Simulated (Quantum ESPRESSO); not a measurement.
# How the atoms sit in WO₃

WO₃ (space group Cmcm, No. 63); a = 5.512 Å, b = 5.536 Å and c = 7.526 Å. The picture shows the structure after relaxing cell and atoms with PBE in Quantum ESPRESSO.

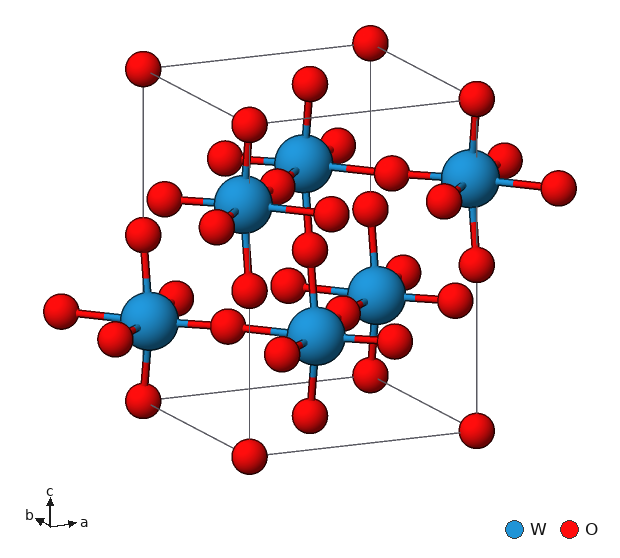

The frame is the conventional cell. Atoms beyond the cell are drawn where they complete the neighbours of those inside.

## Read from the plot

1. How many O atoms surround each W, and how are they arranged?
2. And seen from O: to which atoms is it bound?
3. Which formula do these two numbers give?

## Answers

1. Six O, at the corners of a distorted octahedron, four at 1.79–1.91 Å and two at 2.13 Å.
2. To two W.
3. Each W has 6 bonds to O and each O has 2 to W, so there are 6/2 = 3 O for each W: WO₃.

The structure is taken as given: this run doesn't tell whether it is the form that the compound takes at room conditions.

The run (Quantum ESPRESSO's pw.x, cell relaxation, PBE, WO3, 8 atoms, k-mesh 6×4×6, cutoff 612.3 eV) took 8.5 min on 4 MPI ranks of Arm Neoverse V1, shared host.

[This study's Quantum ESPRESSO runs used version 7.5.]
